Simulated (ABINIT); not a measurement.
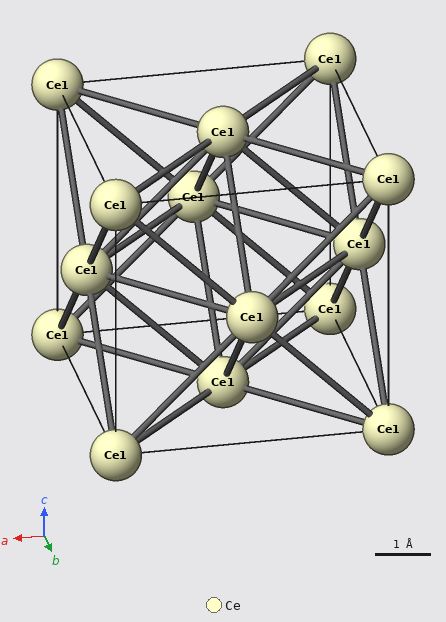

Figure 1. The structure (ball-and-stick view of the cell 4 times as large as that of the calculation, set on its symmetry axes, seen at an oblique angle; atoms are numbered from 1 in the order of the input). An atom can appear more than once, as a periodic image.

Run report: Ce, optical-spectrum calculation (part 1 of 3)

The run: optical-spectrum calculation of Ce (1 atom in the cell). Method and program: Kohn-Sham DFT of a periodic cell, LDA, HGH LDA semicore, spin-polarised (ABINIT 10.8.3).

The structure derives from an entry of the Crystallography Open Database.

**The input**
```
ndtset 3

pp_dirpath "./"
pseudos "Ce_sc.hgh"

acell 3*1.0 Angstrom
rprim
     0.0000000000     2.5806000000     2.5806000000
     2.5806000000     0.0000000000     2.5806000000
     2.5806000000     2.5806000000     0.0000000000
ntypat 1
znucl 58
natom 1
typat 1
xred
            0.0            0.0            0.0

ecut 653.073270 eV

ngkpt 10 10 10
nshiftk 4
shiftk
     0.5000000000     0.5000000000     0.5000000000
     0.5000000000     0.0000000000     0.0000000000
     0.0000000000     0.5000000000     0.0000000000
     0.0000000000     0.0000000000     0.5000000000
istwfk *1

ixc 7

occopt 4
tsmear 0.2 eV

nsppol 2
spinat
     0.0000000000     0.0000000000     1.0000000000

nstep 80

iomode 3
prteig 0
prtebands 0

nband1 14
tolvrs1 1.0e-12
prtden1 1
prtwf1 0
kptopt1 1

iscf2 -3
getden2 1
nband2 16
nbdbuf2 4
tolwfr2 1.0e-12
nstep2 120
prtden2 0
kptopt2 1

optdriver3 8
wfk_task3 "wfk_optics_fullbz"
getwfk3 2
nband3 12
kptopt3 1
prtevk3 1
inclvkb3 2
```

**File optic.abi**
```
&FILES
 ddkfile_1 = 'runo_DS3_1_EVK.nc',
 ddkfile_2 = 'runo_DS3_2_EVK.nc',
 ddkfile_3 = 'runo_DS3_3_EVK.nc',
 wfkfile = 'runo_DS3_WFK.nc'
/
&PARAMETERS
 broadening = 0.005512,
 domega = 0.002,
 maxomega = 0.8,
 scissor = 0.000000,
 tolerance = 0.002
/
&COMPUTATIONS
 num_lin_comp = 1,
 lin_comp = 11,
 num_nonlin_comp = 0
/
```

Launched with:
```bash
abinit run.abi > log 2>&1
optic optic.abi > optic.log 2>&1
```

**What the program printed**
```
.Version 10.8.3 of ABINIT
 DATASET    1 : space group Fm -3 m (#225); Bravais cF (face-center cubic)
================================================================================
 Values of the parameters that define the memory need for DATASET  1.
     intxc =       0    ionmov =       0      iscf =       7    lmnmax =       6
     lnmax =       6     mgfft =      32  mpssoang =       4    mqgrid =    3001
     natom =       1  nloc_mem =       1    nspden =       2   nspinor =       1
    nsppol =       2      nsym =      48    n1xccc =       0    ntypat =       1
    occopt =       4   xclevel =       1
       mpw =        1321          nfft =       32768          nkpt =         110
================================================================================
================================================================================

 DATASET    2 : space group Fm -3 m (#225); Bravais cF (face-center cubic)
================================================================================
 Values of the parameters that define the memory need for DATASET  2.
     intxc =       0    ionmov =       0      iscf =      -3    lmnmax =       6
     lnmax =       6     mgfft =      32  mpssoang =       4    mqgrid =    3001
     natom =       1  nloc_mem =       1    nspden =       2   nspinor =       1
    nsppol =       2      nsym =      48    n1xccc =       0    ntypat =       1
    occopt =       4   xclevel =       1
       mpw =        1321          nfft =       32768          nkpt =         110
================================================================================
================================================================================

 DATASET    3 : space group Fm -3 m (#225); Bravais cF (face-center cubic)
================================================================================
 Values of the parameters that define the memory need for DATASET  3.
     intxc =       0    ionmov =       0      iscf =       7    lmnmax =       6
     lnmax =       6     mgfft =      32  mpssoang =       4    mqgrid =    3001
     natom =       1  nloc_mem =       1    nspden =       2   nspinor =       1
    nsppol =       2      nsym =      48    n1xccc =       0    ntypat =       1
    occopt =       4   xclevel =       1
       mpw =        1321          nfft =       32768          nkpt =         110
================================================================================
================================================================================

--------------------------------------------------------------------------------
------------- Echo of variables that govern the present computation ------------
--------------------------------------------------------------------------------
 -outvars: echo values of preprocessed input variables --------
            acell      1.8897261259E+00  1.8897261259E+00  1.8897261259E+00 Bohr
              amu      1.40115000E+02
             ecut      2.40000000E+01 Hartree
           getden1          0
           getden2          1
           getden3          0
           getwfk1          0
           getwfk2          0
           getwfk3          2
             iscf1          7
             iscf2         -3
             iscf3          7
              ixc           7
           jdtset        1    2    3
                       outvar_i_n : Printing only first  50 k-points.
         kptrlatt       10  -10   10    -10   10   10    -10  -10   10
          kptrlen      9.75325448E+01
            natom           1
            nband1         14
            nband2         16
            nband3         12
           nbdbuf1          0
           nbdbuf2          4
           nbdbuf3          0
           ndtset           3
            ngfft          32      32      32
             nkpt         110
           nspden           2
           nsppol           2
            nstep1         80
            nstep2        120
            nstep3         80
             nsym          48
           ntypat           1
                       prtocc : prtvol=0, do not print more k-points.
                       1.000000  1.000000  1.000000  1.000000  1.000000  1.000000
                       0.000000  0.000000  0.000000  0.000000  0.000000  0.000000
                       0.000000  0.000000
                       1.000000  1.000000  1.000000  1.000000  1.000000  1.000000
                       0.000000  0.000000  0.000000  0.000000  0.000000  0.000000
                       0.000000  0.000000
                       1.000000  1.000000  1.000000  1.000000  1.000000  1.000000
                       0.000000  0.000000  0.000000  0.000000  0.000000  0.000000
                       0.000000  0.000000
                       1.000000  1.000000  1.000000  1.000000  1.000000  1.000000
                       0.000000  0.000000  0.000000  0.000000  0.000000  0.000000
                       0.000000  0.000000
                       1.000000  1.000000  1.000000  1.000000  1.000000  1.000000
                       0.000000  0.000000  0.000000  0.000000  0.000000  0.000000
                       0.000000  0.000000
                       1.000000  1.000000  1.000000  1.000000  1.000000  1.000000
                       0.000000  0.000000  0.000000  0.000000  0.000000  0.000000
                       0.000000  0.000000
                       1.000000  1.000000  1.000000  1.000000  1.000000  1.000000
                       0.000000  0.000000  0.000000  0.000000  0.000000  0.000000
                       0.000000  0.000000
                       1.000000  1.000000  1.000000  1.000000  1.000000  1.000000
                       0.000000  0.000000  0.000000  0.000000  0.000000  0.000000
                       0.000000  0.000000
                       1.000000  1.000000  1.000000  1.000000  1.000000  1.000000
                       0.000000  0.000000  0.000000  0.000000  0.000000  0.000000
                       0.000000  0.000000
                       1.000000  1.000000  1.000000  1.000000  1.000000  1.000000
                       0.000000  0.000000  0.000000  0.000000  0.000000  0.000000
                       0.000000  0.000000
                       1.000000  1.000000  1.000000  1.000000  1.000000  1.000000
                       0.000000  0.000000  0.000000  0.000000  0.000000  0.000000
                       0.000000  0.000000
                       1.000000  1.000000  1.000000  1.000000  1.000000  1.000000
                       0.000000  0.000000  0.000000  0.000000  0.000000  0.000000
                       0.000000  0.000000
                       1.000000  1.000000  1.000000  1.000000  1.000000  1.000000
                       0.000000  0.000000  0.000000  0.000000  0.000000  0.000000
                       0.000000  0.000000
                       1.000000  1.000000  1.000000  1.000000  1.000000  1.000000
                       0.000000  0.000000  0.000000  0.000000  0.000000  0.000000
                       0.000000  0.000000
                       1.000000  1.000000  1.000000  1.000000  1.000000  1.000000
                       0.000000  0.000000  0.000000  0.000000  0.000000  0.000000
                       0.000000  0.000000
                       1.000000  1.000000  1.000000  1.000000  1.000000  1.000000
                       0.000000  0.000000  0.000000  0.000000  0.000000  0.000000
                       0.000000  0.000000
                       1.000000  1.000000  1.000000  1.000000  1.000000  1.000000
                       0.000000  0.000000  0.000000  0.000000  0.000000  0.000000
                       0.000000  0.000000
                       1.000000  1.000000  1.000000  1.000000  1.000000  1.000000
                       0.000000  0.000000  0.000000  0.000000  0.000000  0.000000
                       0.000000  0.000000
                       1.000000  1.000000  1.000000  1.000000  1.000000  1.000000
                       0.000000  0.000000  0.000000  0.000000  0.000000  0.000000
                       0.000000  0.000000
                       1.000000  1.000000  1.000000  1.000000  1.000000  1.000000
                       0.000000  0.000000  0.000000  0.000000  0.000000  0.000000
                       0.000000  0.000000
                       1.000000  1.000000  1.000000  1.000000  1.000000  1.000000
                       0.000000  0.000000  0.000000  0.000000  0.000000  0.000000
                       0.000000  0.000000
                       1.000000  1.000000  1.000000  1.000000  1.000000  1.000000
                       0.000000  0.000000  0.000000  0.000000  0.000000  0.000000
                       0.000000  0.000000
                       1.000000  1.000000  1.000000  1.000000  1.000000  1.000000
                       0.000000  0.000000  0.000000  0.000000  0.000000  0.000000
                       0.000000  0.000000
                       1.000000  1.000000  1.000000  1.000000  1.000000  1.000000
                       0.000000  0.000000  0.000000  0.000000  0.000000  0.000000
                       0.000000  0.000000
                       1.000000  1.000000  1.000000  1.000000  1.000000  1.000000
                       0.000000  0.000000  0.000000  0.000000  0.000000  0.000000
                       0.000000  0.000000
                       1.000000  1.000000  1.000000  1.000000  1.000000  1.000000
                       0.000000  0.000000  0.000000  0.000000  0.000000  0.000000
                       0.000000  0.000000
                       1.000000  1.000000  1.000000  1.000000  1.000000  1.000000
                       0.000000  0.000000  0.000000  0.000000  0.000000  0.000000
                       0.000000  0.000000
                       1.000000  1.000000  1.000000  1.000000  1.000000  1.000000
                       0.000000  0.000000  0.000000  0.000000  0.000000  0.000000
                       0.000000  0.000000
                       1.000000  1.000000  1.000000  1.000000  1.000000  1.000000
                       0.000000  0.000000  0.000000  0.000000  0.000000  0.000000
                       0.000000  0.000000
                       1.000000  1.000000  1.000000  1.000000  1.000000  1.000000
                       0.000000  0.000000  0.000000  0.000000  0.000000  0.000000
                       0.000000  0.000000
                       1.000000  1.000000  1.000000  1.000000  1.000000  1.000000
                       0.000000  0.000000  0.000000  0.000000  0.000000  0.000000
                       0.000000  0.000000
                       1.000000  1.000000  1.000000  1.000000  1.000000  1.000000
                       0.000000  0.000000  0.000000  0.000000  0.000000  0.000000
                       0.000000  0.000000
                       1.000000  1.000000  1.000000  1.000000  1.000000  1.000000
                       0.000000  0.000000  0.000000  0.000000  0.000000  0.000000
                       0.000000  0.000000
                       1.000000  1.000000  1.000000  1.000000  1.000000  1.000000
                       0.000000  0.000000  0.000000  0.000000  0.000000  0.000000
                       0.000000  0.000000
                       1.000000  1.000000  1.000000  1.000000  1.000000  1.000000
                       0.000000  0.000000  0.000000  0.000000  0.000000  0.000000
                       0.000000  0.000000
                       1.000000  1.000000  1.000000  1.000000  1.000000  1.000000
                       0.000000  0.000000  0.000000  0.000000  0.000000  0.000000
                       0.000000  0.000000
                       1.000000  1.000000  1.000000  1.000000  1.000000  1.000000
                       0.000000  0.000000  0.000000  0.000000  0.000000  0.000000
                       0.000000  0.000000
                       1.000000  1.000000  1.000000  1.000000  1.000000  1.000000
                       0.000000  0.000000  0.000000  0.000000  0.000000  0.000000
                       0.000000  0.000000
                       1.000000  1.000000  1.000000  1.000000  1.000000  1.000000
                       0.000000  0.000000  0.000000  0.000000  0.000000  0.000000
                       0.000000  0.000000
                       1.000000  1.000000  1.000000  1.000000  1.000000  1.000000
                       0.000000  0.000000  0.000000  0.000000  0.000000  0.000000
                       0.000000  0.000000
                       1.000000  1.000000  1.000000  1.000000  1.000000  1.000000
                       0.000000  0.000000  0.000000  0.000000  0.000000  0.000000
                       0.000000  0.000000
                       1.000000  1.000000  1.000000  1.000000  1.000000  1.000000
                       0.000000  0.000000  0.000000  0.000000  0.000000  0.000000
                       0.000000  0.000000
                       1.000000  1.000000  1.000000  1.000000  1.000000  1.000000
                       0.000000  0.000000  0.000000  0.000000  0.000000  0.000000
                       0.000000  0.000000
                       1.000000  1.000000  1.000000  1.000000  1.000000  1.000000
                       0.000000  0.000000  0.000000  0.000000  0.000000  0.000000
                       0.000000  0.000000
                       1.000000  1.000000  1.000000  1.000000  1.000000  1.000000
                       0.000000  0.000000  0.000000  0.000000  0.000000  0.000000
                       0.000000  0.000000
                       1.000000  1.000000  1.000000  1.000000  1.000000  1.000000
                       0.000000  0.000000  0.000000  0.000000  0.000000  0.000000
                       0.000000  0.000000
                       1.000000  1.000000  1.000000  1.000000  1.000000  1.000000
                       0.000000  0.000000  0.000000  0.000000  0.000000  0.000000
                       0.000000  0.000000
                       1.000000  1.000000  1.000000  1.000000  1.000000  1.000000
                       0.000000  0.000000  0.000000  0.000000  0.000000  0.000000
                       0.000000  0.000000
                       1.000000  1.000000  1.000000  1.000000  1.000000  1.000000
                       0.000000  0.000000  0.000000  0.000000  0.000000  0.000000
                       0.000000  0.000000
                       1.000000  1.000000  1.000000  1.000000  1.000000  1.000000
                       0.000000  0.000000  0.000000  0.000000  0.000000  0.000000
                       0.000000  0.000000
                       prtocc : prtvol=0, do not print more k-points.
                       prtocc : prtvol=0, do not print more k-points.
                       1.000000  1.000000  1.000000  1.000000  1.000000  1.000000
                       0.000000  0.000000  0.000000  0.000000  0.000000  0.000000
                       0.000000  0.000000  0.000000  0.000000
                       1.000000  1.000000  1.000000  1.000000  1.000000  1.000000
                       0.000000  0.000000  0.000000  0.000000  0.000000  0.000000
                       0.000000  0.000000  0.000000  0.000000
                       1.000000  1.000000  1.000000  1.000000  1.000000  1.000000
                       0.000000  0.000000  0.000000  0.000000  0.000000  0.000000
                       0.000000  0.000000  0.000000  0.000000
                       1.000000  1.000000  1.000000  1.000000  1.000000  1.000000
                       0.000000  0.000000  0.000000  0.000000  0.000000  0.000000
                       0.000000  0.000000  0.000000  0.000000
                       1.000000  1.000000  1.000000  1.000000  1.000000  1.000000
                       0.000000  0.000000  0.000000  0.000000  0.000000  0.000000
                       0.000000  0.000000  0.000000  0.000000
                       1.000000  1.000000  1.000000  1.000000  1.000000  1.000000
                       0.000000  0.000000  0.000000  0.000000  0.000000  0.000000
                       0.000000  0.000000  0.000000  0.000000
                       1.000000  1.000000  1.000000  1.000000  1.000000  1.000000
                       0.000000  0.000000  0.000000  0.000000  0.000000  0.000000
                       0.000000  0.000000  0.000000  0.000000
                       1.000000  1.000000  1.000000  1.000000  1.000000  1.000000
                       0.000000  0.000000  0.000000  0.000000  0.000000  0.000000
                       0.000000  0.000000  0.000000  0.000000
                       1.000000  1.000000  1.000000  1.000000  1.000000  1.000000
                       0.000000  0.000000  0.000000  0.000000  0.000000  0.000000
                       0.000000  0.000000  0.000000  0.000000
                       1.000000  1.000000  1.000000  1.000000  1.000000  1.000000
                       0.000000  0.000000  0.000000  0.000000  0.000000  0.000000
                       0.000000  0.000000  0.000000  0.000000
                       1.000000  1.000000  1.000000  1.000000  1.000000  1.000000
                       0.000000  0.000000  0.000000  0.000000  0.000000  0.000000
```

Time and hardware: a run of the ABINIT calculation behind this took 3.9 min of wall time on one thread of Intel Xeon 6975P-C (Granite Rapids). The host was shared with other jobs.
